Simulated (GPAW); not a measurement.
# KAgF3 (Cmmm): the Ag L₃ absorption edge, part 2 of 3

Aim: the dependence of the Ag L₃ near-edge features of KAgF3 (Cmmm) on volume.

GPAW 26.7.0; X-ray absorption from dipole matrix elements to empty bands, plane-wave PAW PBE.

So far. Step 2 (Ground state of the crystal): The mesh shows no gap, so the system is treated as a metal and the core electron is put at the Fermi level (neutral cell).

**4. Spectrum with XCH, Ag atom 1**

The holes are 6.1 Å apart. In GPAW the data set carries the hole's charge, so charge=0 means a charged cell and charge=-1 a neutral one. The excited electron is kept in the cell, where it fills the lowest empty states and screens the hole. After the field has converged, empty bands are computed with the density fixed and the dipole matrix elements are summed.

The absorber has 2 F at 2.08 Å and 4 F at 2.20 Å (distorted octahedral, site symmetry mmm).

Input file xas.py:

```python
import numpy as np
from ase import Atoms
from ase.parallel import parprint, paropen
from gpaw import GPAW, PW, FermiDirac, Mixer, MixerDif, setup_paths
from gpaw.test import gen
setup_paths.insert(0, '.')
gen('Ag', name='fch2p', xcname='PBE', corehole=(2, 1, 1), write_xml=True)
from gpaw.mpi import world
world.barrier()

atoms = Atoms('Ag2K2F6',
    cell=[[3.093, -3.135, 4.15],
     [3.093, 3.135, 4.15],
     [-3.093, -3.135, 4.15]],
    scaled_positions=[[0.5, 0, 0.5],
     [0.5, 0.5, 0],
     [0, 0.25, 0.25],
     [0, 0.75, 0.75],
     [0.5, 0.25, 0.75],
     [0.5, 0.75, 0.25],
     [0, 0.25, 0.75],
     [0, 0.75, 0.25],
     [0.5, 0.75, 0.75],
     [0.5, 0.25, 0.25]],
    pbc=True)
atoms.calc = calc = GPAW(legacy_gpaw=True, mode=PW(500), xc='PBE', setups={0: 'fch2p'},
    kpts={'size': (4, 4, 4), 'gamma': True}, occupations=FermiDirac(0.1),
    charge=-1, mixer=Mixer(0.1, 5, 50), maxiter=150,
    convergence={'density': 0.0001}, txt='scf.txt')
energy = atoms.get_potential_energy() + calc.get_reference_energy()
ef = calc.get_fermi_level()
out = dict(energy=energy, fermi=ef, forces=atoms.get_forces().tolist())
parprint(f'all-electron energy {energy:.4f} eV, Fermi level {ef:.4f} eV')
ev = np.array([[calc.get_eigenvalues(k, s) for k in range(len(calc.get_ibz_k_points()))] for s in range(calc.get_number_of_spins())])
out['homo'], out['lumo'], out['counts'] = ev[ev < ef].max(), ev[ev > ef].min(), sorted(set((ev < ef).sum((0, 2)).tolist()))
out['filled'] = (ev[:, 0] < ef).sum(1).tolist()

from ase.units import Ha
from gpaw.xas import dipole_matrix_elements
nb = int(calc.get_number_of_electrons() / 2) + 99
top, nb = nb, nb + 8 + nb // 12
nscf = calc.fixed_density(kpts={'size': (4, 4, 4), 'gamma': True}, nbands=nb,
    convergence={'bands': top, 'eigenstates': 1e-5}, maxiter=60, txt='nscf.txt')
cell = atoms.cell.array
ops = [cell.T @ U.T @ np.linalg.inv(cell.T) for U in nscf.wfs.kd.symmetry.op_scc]
E = np.arange(-6, 34, 0.1)
fwhm = np.interp(E, [4, 25], [2.4, 3.5])
Y, X, zero, highest = 0, 0, 1e9, 1e9
for spin in range(nscf.get_number_of_spins()):
    wfs = nscf.wfs
    A = dipole_matrix_elements(wfs.setups[0])
    eps = np.zeros((wfs.kd.nibzkpts, nb))
    d = np.zeros((3, A.shape[1], wfs.kd.nibzkpts, nb), complex)
    for kpt in wfs.kpt_u:
        if kpt.s == spin and 0 in kpt.P_ani:
            eps[kpt.k] = kpt.eps_n * Ha
            d[:, :, kpt.k] = (kpt.weight * wfs.nspins / 2) ** 0.5 * np.inner(A, kpt.P_ani[0])
    world.sum(eps)
    world.sum(d)
    T = np.einsum('amkn,bmkn->abkn', d, d.conj()).real
    T = sum(np.einsum('ai,ijkn,bj->abkn', R, T, R) for R in ops) / len(ops)
    empty = eps > ef
    zero, highest = min(zero, eps[empty].min()), min(highest, eps[:, top - 1].min())
    lines = [(eps, T, empty)] if spin == 0 else lines + [(eps, T, empty)]
for eps, T, empty in lines:
    f = np.einsum('aakn->akn', T).reshape(3, -1)
    x = eps.ravel() - zero
    w = np.interp(x, E, fwhm) / 2.35482
    g = np.exp(-0.5 * ((E[:, None] - x) / w) ** 2) / (w * (2 * np.pi) ** 0.5)
    Y = Y + (f * empty.ravel()) @ g.T
    X = X + (f * ~empty.ravel()) @ g.T
out.update(E=E.round(2).tolist(), xas=Y.tolist(), xes=X.tolist(), zero=zero, valid=highest - zero, nk=len(eps), nb=nb)
for i in range(0, len(E), 10):
    parprint(f'{E[i]:7.2f}', *(f'{v:10.3e}' for v in Y[:, i]))
import json
with paropen('out.json', 'w') as f:
    json.dump(out, f)
```

On the command line:

```
$ OMP_NUM_THREADS=1 mpirun -n 2 gpaw python xas.py
```

Numbers of over 12 decimals in the logs are rounded to 6 here.

Output:

```text
Input parameters:
  charge: -1
  convergence: {density: 0.0001}
  kpts: {gamma: True,
         size: (4, 4, 4)}
  maxiter: 150
  mixer: {backend: pulay,
          beta: 0.1,
          method: separate,
          nmaxold: 5,
          weight: 50}
  mode: {ecut: 500.0,
         name: pw}
  occupations: {fixmagmom: False,
                name: fermi-dirac,
                width: 0.1}
  setups: {0: fch2p}
  xc: PBE

Initialize ...

[... PAW data sets ...]

Reference energy: -334839.813478  # eV

Spin-paired calculation

[... convergence settings ...]
Symmetries present (total): 8
  [... symmetry matrices ...]

64 k-points: 4 x 4 x 4 Monkhorst-Pack grid + [1/8,1/8,1/8]
18 k-points in the irreducible part of the Brillouin zone
       k-points in crystal coordinates                weights
   0:     0.00000000    0.00000000    0.00000000          1/64
   1:     0.25000000   -0.25000000   -0.25000000          2/64
   2:     0.25000000   -0.25000000    0.25000000          2/64
   3:     0.25000000    0.00000000    0.00000000          4/64
   4:     0.25000000    0.00000000    0.25000000          4/64
   5:     0.25000000    0.25000000   -0.25000000          2/64
   6:     0.25000000    0.25000000    0.00000000          4/64
   7:     0.25000000    0.25000000    0.25000000          2/64
   8:     0.50000000    0.00000000    0.00000000          2/64
   9:     0.50000000    0.00000000    0.25000000          8/64
          ...
  17:     0.50000000    0.50000000    0.50000000          1/64

Wave functions: Plane wave expansion
  Cutoff energy: 500.000 eV
  Number of coefficients (min, max): 4047, 4112
  Pulay-stress correction: 0.000000 eV/Ang^3 (de/decut=0.000000)
  Using FFTW library
  Wavefunction extrapolation:
    Improved wavefunction reuse through dual PAW basis

Occupation numbers: Fermi-Dirac:
  width: 0.1000  # eV

Eigensolver
   Davidson(niter=2)

Densities:
  Coarse grid: 32*32*32 grid
  Fine grid: 64*64*64 grid
  Total Charge: 0.000000

Density mixing:
  Method: separate
  Backend: pulay
  Linear mixing parameter: 0.1
  old densities: 5
  Width of damping distribution: 1.1
  Damping of long wavelength oscillations: 50

[... Hamiltonian set-up ...]
Number of atoms: 10
Number of atomic orbitals: 58
Number of bands in calculation: 58
Number of valence electrons: 95
Bands to converge: occupied

... initialized

Initializing position-dependent things.

Density initialized from atomic densities
Creating initial wave functions:
  58 bands from LCAO basis set

               F

             K      F

           F     F
                    Ag
        F      F
           Ag
             K

Atomic positions and initial magnetic moments

Positions:
   0 Ag     0.000000   -3.135000    4.150000    ( 0.0000,  0.0000,  0.0000)
   1 Ag     3.093000    0.000000    4.150000    ( 0.0000,  0.0000,  0.0000)
   2 K      0.000000    0.000000    2.075000    ( 0.0000,  0.0000,  0.0000)
   3 K      0.000000    0.000000    6.225000    ( 0.0000,  0.0000,  0.0000)
   4 F      0.000000   -3.135000    6.225000    ( 0.0000,  0.0000,  0.0000)
   5 F      3.093000    0.000000    6.225000    ( 0.0000,  0.0000,  0.0000)
   6 F     -1.546500   -1.567500    4.150000    ( 0.0000,  0.0000,  0.0000)
   7 F      1.546500    1.567500    4.150000    ( 0.0000,  0.0000,  0.0000)
   8 F      1.546500   -1.567500    8.300000    ( 0.0000,  0.0000,  0.0000)
   9 F      1.546500   -1.567500    4.150000    ( 0.0000,  0.0000,  0.0000)

Unit cell:
           periodic     x           y           z      points  spacing
  1. axis:    yes    3.093000   -3.135000    4.150000    32     0.1376
  2. axis:    yes    3.093000    3.135000    4.150000    32     0.1563
  3. axis:    yes   -3.093000   -3.135000    4.150000    32     0.1550

  Lengths:   6.051229   6.051229   6.051229
  Angles:   93.401145  61.479032  62.406639

Effective grid spacing dv^(1/3) = 0.1700

iter:   1   -50.232917
iter:   2   -48.095337   -1.40  -1.38
iter:   3   -46.410977   -1.18  -1.44
iter:   4   -46.296731   -2.37  -1.57
iter:   5   -46.266437   -2.29  -1.79
iter:   6   -46.222508   -2.54  -2.40
iter:   7   -46.214382   -3.11  -2.61
iter:   8   -46.214282c  -3.25  -2.93
iter:   9   -46.210645c  -3.99  -3.01
iter:  10   -46.210544c  -4.99  -3.45
iter:  11   -46.210496c  -5.57  -3.59
iter:  12   -46.210580c  -5.73  -3.70
iter:  13   -46.210566c  -6.65  -4.07c
iter:  14   -46.210565c  -7.01  -4.22c
iter:  15   -46.210572c  -7.35  -4.38c
iter:  16   -46.210561c  -7.56c -4.56c

Converged after 16 iterations.

Dipole moment: (-0.000000, 0.000000, -0.000000) |e|*Ang

Energy contributions relative to reference atoms: (reference = -334839.813478)

Kinetic:        +80.799151
Potential:      -76.171417
External:        +0.000000
XC:             -50.757187
Entropy (-ST):   -0.115140
Local:           -0.023538
SIC:             +0.000000
--------------------------
Free energy:    -46.268132
Extrapolated:   -46.210561

Showing only first 2 kpts
 Kpt  Band  Eigenvalues  Occupancy
  0    45      0.68175    2.00000
  0    46      2.57556    0.48724
  0    47      2.88840    0.02781
  0    48      5.09221    0.00000

  1    45      0.82469    2.00000
  1    46      1.94229    1.98903
  1    47      2.37645    1.40454
[...]
Fermi level: 2.46227

No gap
No difference between direct/indirect transitions

Forces in eV/Ang:
  0 Ag   -0.00000    0.00000    0.00000
  1 Ag    0.00000    0.00000    0.00000
  2 K     0.00000    0.00000    0.00626
  3 K     0.00000    0.00000   -0.00626
  4 F     0.00000    0.00000    0.22063
  5 F     0.00000    0.00000   -0.22063
  6 F     0.20368   -0.21482    0.00000
  7 F    -0.20368    0.21482    0.00000
  8 F     0.20368    0.21482    0.00000
  9 F    -0.20368   -0.21482    0.00000
Scalar-relativistic atomic PBE calculation for Ag (Silver, Z=47)
Core hole in 2p state (2p occupation: 5.0)
750 radial gridpoints.
|------------------------------------------------|
|------------------------------------------------|
[... the atom generator's iteration count ...]

Energy contributions:
-------------------------
Kinetic:    +5388.572391
XC:          -144.159728
Potential: -10433.159602
-------------------------
Total:      -5188.746940

state      eigenvalue         ekin         rmax
-----------------------------------------------
1s^2.0 :  -936.881598  1182.521368        0.020
2s^2.0 :  -141.110553   247.050468        0.113
2p^5.0 :  -127.566368   235.694848        0.091
3s^2.0 :   -26.684794    70.027837        0.329
3p^6.0 :   -22.113716    65.305008        0.320
3d^10.0:   -14.877319    59.903234        0.266
4s^2.0 :    -4.105579    17.917840        0.805
4p^6.0 :    -2.739812    15.038497        0.852
4d^10.0:    -0.763952     9.192619        0.978
5s^1.0 :    -0.469851     2.043573        2.270
5p^0.0 :    -0.268896     1.150635        2.876
-----------------------------------------------
(units: Bohr and Hartree)

Generating PAW setup
Kinetic energy of the core from tauc = 5337.202345141231
Cutoffs:
rc(s)=2.430
rc(p)=2.510
rc(d)=2.230
rc(vbar)=2.460
rc(comp)=2.370
rc(nct)=2.510

Kinetic energy of the core states: 5204.371648
Charge: 1.0
Core electrons: 29.0
Valence electrons: 17.0
Pseudo-core charge: 0.052174
Shape function alpha=1.780
Pseudo-electron charge 5.117194
state    eigenvalue         norm
--------------------------------
5s(1) :    -0.469851     1.101693
*s    :     0.530149
4p(6) :    -2.739812     0.076224
5p(0) :    -0.268896     1.011933
4d(10):    -0.763952     0.350599
*d    :     0.236048
--------------------------------

Diagonalizing with gridspacing h=0.050

state   all-electron     PAW
-------------------------------
5s:      -0.469851    -0.470095
4p:      -2.739812    -2.740288
4d:      -0.763952    -0.764808
*f:                   -0.022195
-------------------------------
all-electron energy -334886.0240 eV, Fermi level 2.4623 eV
[...]
31.00  5.952e-06  5.875e-06  6.316e-06
  32.00  5.580e-06  5.443e-06  6.103e-06
  33.00  4.656e-06  4.533e-06  5.162e-06
```

Elapsed: 3.2 min, on 2 MPI ranks of Arm Neoverse V1, shared host; peak memory 0.48 GiB.

The Ag L₃ spectrum, Ag atom 1, excited-electron core hole (neutral cell) (energy from the lowest empty level; intensity scaled to a mean of 1 over the first 20 eV; polarised curves are means over the symmetry-equivalent atoms):

```csv
E (eV),isotropic,ε ∥ x,ε ∥ y,ε ∥ z
-2.0,0.10,0.07,0.07,0.15
-0.5,0.67,0.48,0.49,1.03
1.0,0.55,0.39,0.40,0.85
2.5,0.11,0.12,0.11,0.11
4.0,0.22,0.30,0.27,0.10
5.5,0.36,0.47,0.41,0.19
7.0,0.40,0.48,0.44,0.28
8.5,0.68,0.77,0.74,0.52
10.0,0.76,0.83,0.84,0.62
11.5,0.75,0.79,0.80,0.67
13.0,0.96,0.97,0.97,0.94
14.5,1.14,1.13,1.14,1.14
16.0,2.00,2.02,2.02,1.95
17.5,2.80,2.82,2.82,2.76
19.0,2.24,2.25,2.22,2.24
20.5,1.57,1.58,1.56,1.56
22.0,1.40,1.41,1.42,1.36
23.5,1.65,1.67,1.70,1.57
25.0,2.15,2.24,2.25,1.96
26.5,2.58,2.72,2.74,2.27
28.0,3.02,3.14,3.18,2.74
29.5,3.56,3.59,3.62,3.47
31.0,3.81,3.75,3.70,3.98
```

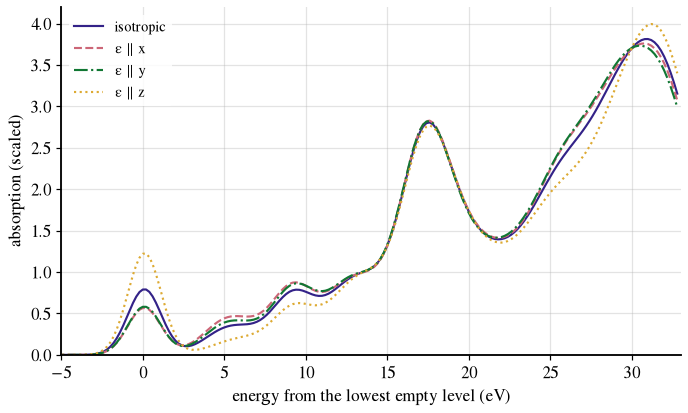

The Ag L₃ edge, Ag atom 1, excited-electron core hole (neutral cell): main maxima at 0.2, 9.4 and 17.6 eV.

Main maxima below 30 eV (height): 0.2 eV (0.79), 9.4 eV (0.79) and 17.6 eV (2.81). At an L edge the dipole rule selects empty d (and weakly s) states on the absorber, and this run shows no strong white line at the onset.

The energy difference (zero at 3395 eV) isn't read as a photon energy: for so heavy an absorber the terms left out (core spin–orbit splitting, the hole's spin, the functional's error) amount to tens of eV or more.

**5. Supercell without a hole, the energy reference**

The cell changes for the next run, so it gets a reference energy of its own.

The cell differs from the one that the last finished run ended in (a 6.051 → 5.990 Å, b 6.051 → 5.990 Å, c 6.051 → 5.990 Å).

Input file scf.py:

```python
import numpy as np
from ase import Atoms
from ase.parallel import parprint, paropen
from gpaw import GPAW, PW, FermiDirac, Mixer, MixerDif, setup_paths
from gpaw.test import gen
setup_paths.insert(0, '.')
gen('Ag', name='nch2p', xcname='PBE', corehole=(2, 1, 0), write_xml=True)
from gpaw.mpi import world
world.barrier()

atoms = Atoms('Ag2K2F6',
    cell=[[3.06175544, -3.10333117, 4.10807794],
     [3.06175544, 3.10333117, 4.10807794],
     [-3.06175544, -3.10333117, 4.10807794]],
    scaled_positions=[[0.5, 0, 0.5],
     [0.5, 0.5, 0],
     [0, 0.25, 0.25],
     [0, 0.75, 0.75],
     [0.5, 0.25, 0.75],
     [0.5, 0.75, 0.25],
     [0, 0.25, 0.75],
     [0, 0.75, 0.25],
     [0.5, 0.75, 0.75],
     [0.5, 0.25, 0.25]],
    pbc=True)
atoms.calc = calc = GPAW(legacy_gpaw=True, mode=PW(500), xc='PBE', setups={0: 'nch2p'},
    kpts={'size': (4, 4, 4), 'gamma': True}, occupations=FermiDirac(0.1),
    charge=0, mixer=Mixer(0.1, 5, 50), maxiter=150,
    convergence={'density': 0.0001}, txt='scf.txt')
energy = atoms.get_potential_energy() + calc.get_reference_energy()
ef = calc.get_fermi_level()
out = dict(energy=energy, fermi=ef, forces=atoms.get_forces().tolist())
parprint(f'all-electron energy {energy:.4f} eV, Fermi level {ef:.4f} eV')
ev = np.array([[calc.get_eigenvalues(k, s) for k in range(len(calc.get_ibz_k_points()))] for s in range(calc.get_number_of_spins())])
out['homo'], out['lumo'], out['counts'] = ev[ev < ef].max(), ev[ev > ef].min(), sorted(set((ev < ef).sum((0, 2)).tolist()))
out['filled'] = (ev[:, 0] < ef).sum(1).tolist()
import json
with paropen('out.json', 'w') as f:
    json.dump(out, f)
```

On the command line:

```
$ OMP_NUM_THREADS=1 mpirun -n 2 gpaw python scf.py
```

Output:

```text
Input parameters:
  convergence: {density: 0.0001}
  kpts: {gamma: True,
         size: (4, 4, 4)}
  maxiter: 150
  mixer: {backend: pulay,
          beta: 0.1,
          method: separate,
          nmaxold: 5,
          weight: 50}
  mode: {ecut: 500.0,
         name: pw}
  occupations: {fixmagmom: False,
                name: fermi-dirac,
                width: 0.1}
  setups: {0: nch2p}
  xc: PBE

Initialize ...

[...]
*s    :     0.838281
4p(6) :    -2.152673     0.097467
5p(0) :    -0.027117     1.000444
4d(10):    -0.273619     0.444645
*d    :     0.726381
--------------------------------

Diagonalizing with gridspacing h=0.050

state   all-electron     PAW
-------------------------------
5s:      -0.161719    -0.161848
4p:      -2.152673    -2.153187
4d:      -0.273619    -0.274436
*f:                    0.069174
-------------------------------
all-electron energy -338281.0390 eV, Fermi level 2.8067 eV
[key lines of the parts left out:]
Converged after 16 iterations.
Dipole moment: (-0.000000, 0.000000, -0.000000) |e|*Ang
Free energy:    -36.431594
Fermi level: 2.80666
```

The job ended after 58 s (2 MPI ranks; peak memory 0.3 GiB).

Reference energy: -338281.039 eV with the cores included.

**6. Spectrum with XCH, Ag atom 1**

Shorter bonds are expected to push antibonding states and scattering resonances up, and longer ones down; the cell is scaled to test that.

Changed against the first core-hole run: volume scale from 1 to 0.97.

xas.py, as its differences from that of step 4:

```diff
@@ -11,5 +11,5 @@
 atoms = Atoms('Ag2K2F6',
-    cell=[[3.093, -3.135, 4.15],
-     [3.093, 3.135, 4.15],
-     [-3.093, -3.135, 4.15]],
+    cell=[[3.06175544, -3.10333117, 4.10807794],
+     [3.06175544, 3.10333117, 4.10807794],
+     [-3.06175544, -3.10333117, 4.10807794]],
     scaled_positions=[[0.5, 0, 0.5],
@@ -39,3 +39,3 @@
 from gpaw.xas import dipole_matrix_elements
-nb = int(calc.get_number_of_electrons() / 2) + 99
+nb = int(calc.get_number_of_electrons() / 2) + 96
 top, nb = nb, nb + 8 + nb // 12
```

On the command line:

```
$ OMP_NUM_THREADS=1 mpirun -n 2 gpaw python xas.py
```

Output:

```text
Input parameters:
  charge: -1
  convergence: {density: 0.0001}
  kpts: {gamma: True,
         size: (4, 4, 4)}
  maxiter: 150
  mixer: {backend: pulay,
          beta: 0.1,
          method: separate,
          nmaxold: 5,
          weight: 50}
  mode: {ecut: 500.0,
         name: pw}
  occupations: {fixmagmom: False,
                name: fermi-dirac,
                width: 0.1}
  setups: {0: fch2p}
  xc: PBE

[...]
*d    :     0.236048
--------------------------------

Diagonalizing with gridspacing h=0.050

state   all-electron     PAW
-------------------------------
5s:      -0.469851    -0.470095
4p:      -2.739812    -2.740288
4d:      -0.763952    -0.764808
*f:                   -0.022195
-------------------------------
all-electron energy -334885.8083 eV, Fermi level 2.8714 eV
[...]
32.00  5.831e-06  5.706e-06  6.251e-06
  33.00  5.169e-06  5.024e-06  5.641e-06
[key lines of the parts left out:]
Converged after 17 iterations.
Dipole moment: (-0.000000, 0.000000, -0.000000) |e|*Ang
Free energy:    -46.050472
Fermi level: 2.87138
```

Wall time 3.2 min (2 MPI ranks); peak memory 0.47 GiB; 6.3 min of CPU time.

```csv
E (eV),first run,this run
-2.0,0.10,0.10
-1.0,0.45,0.46
0.0,0.79,0.82
1.0,0.55,0.57
2.0,0.17,0.18
3.0,0.11,0.11
4.0,0.22,0.21
5.0,0.33,0.32
6.0,0.37,0.36
7.0,0.40,0.41
8.0,0.57,0.58
9.0,0.76,0.78
10.0,0.76,0.77
11.0,0.71,0.71
12.0,0.82,0.83
13.0,0.96,0.98
14.0,1.04,1.06
15.0,1.32,1.30
16.0,2.00,1.94
17.0,2.68,2.64
18.0,2.74,2.73
19.0,2.24,2.26
20.0,1.73,1.74
21.0,1.46,1.45
22.0,1.40,1.35
23.0,1.52,1.43
24.0,1.80,1.67
25.0,2.15,2.01
26.0,2.45,2.31
27.0,2.71,2.55
28.0,3.02,2.81
29.0,3.39,3.16
30.0,3.70,3.51
31.0,3.81,3.72
32.0,3.60,3.69
```

Against the first run the r.m.s. difference is 5 %. The highest intensity below 24 eV stays at 17.6 eV.

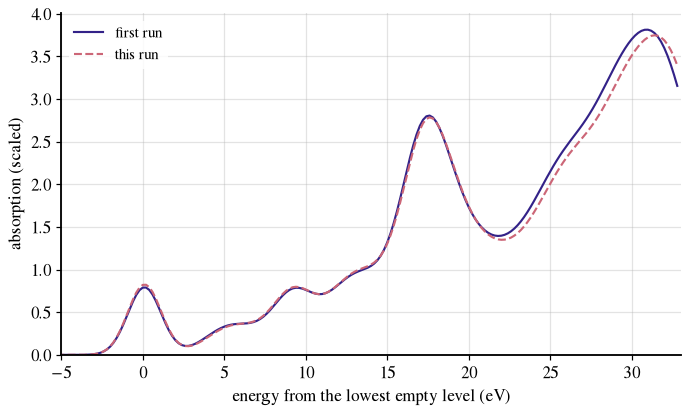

The effect of the change (volume scale from 1 to 0.97).

The photon energy of the zero moves by +0.07 eV.

**7. Supercell without a hole, the energy reference**

The cell changes for the next run, so it gets a reference energy of its own.

The cell differs from the one that the last finished run ended in (a 5.990 → 6.111 Å, b 5.990 → 6.111 Å, c 5.990 → 6.111 Å).

scf.py, as its differences from that of step 5:

```diff
@@ -11,5 +11,5 @@
 atoms = Atoms('Ag2K2F6',
-    cell=[[3.06175544, -3.10333117, 4.10807794],
-     [3.06175544, 3.10333117, 4.10807794],
-     [-3.06175544, -3.10333117, 4.10807794]],
+    cell=[[3.12362575, -3.16604162, 4.19109178],
+     [3.12362575, 3.16604162, 4.19109178],
+     [-3.12362575, -3.16604162, 4.19109178]],
     scaled_positions=[[0.5, 0, 0.5],
```

On the command line:

```
$ OMP_NUM_THREADS=1 mpirun -n 2 gpaw python scf.py
```

Output:

```text
Input parameters:
  convergence: {density: 0.0001}
  kpts: {gamma: True,
         size: (4, 4, 4)}
  maxiter: 150
  mixer: {backend: pulay,
          beta: 0.1,
          method: separate,
          nmaxold: 5,
          weight: 50}
  mode: {ecut: 500.0,
         name: pw}
  occupations: {fixmagmom: False,
                name: fermi-dirac,
                width: 0.1}
  setups: {0: nch2p}
  xc: PBE

Initialize ...

[...]
*s    :     0.838281
4p(6) :    -2.152673     0.097467
5p(0) :    -0.027117     1.000444
4d(10):    -0.273619     0.444645
*d    :     0.726381
--------------------------------

Diagonalizing with gridspacing h=0.050

state   all-electron     PAW
-------------------------------
5s:      -0.161719    -0.161848
4p:      -2.152673    -2.153187
4d:      -0.273619    -0.274436
*f:                    0.069174
-------------------------------
all-electron energy -338281.2724 eV, Fermi level 2.0133 eV
[key lines of the parts left out:]
Converged after 17 iterations.
Dipole moment: (-0.000000, -0.000000, -0.000000) |e|*Ang
Free energy:    -36.667155
Fermi level: 2.01334
```

It took 64 s on 2 MPI ranks; peak memory 0.3 GiB.

Reference energy: -338281.272 eV with the cores included.

(Continued in part 3 of 3.)

[Banner, clock and machine lines of the logs are left out without a mark of their own.]

[Logs are printed without paths, hosts, clocks, repeated set-up lines and the standing remarks that a program may print on its own settings, such as how far it seeks lower states.]

[Hosts, paths, dates, database ids (printed as entryN), source tags and the programs' standing remarks are cut or masked in the printed files.]

[Lists of maxima count a maximum above −3 eV only where it reaches 4 % of the highest in the window and stands out from its surroundings by 2 % of it (1.5 % where it reaches 55 %); shoulders and weaker maxima are passed over, and of the rest the first, up to two pre-edge ones and the few strongest are named.]
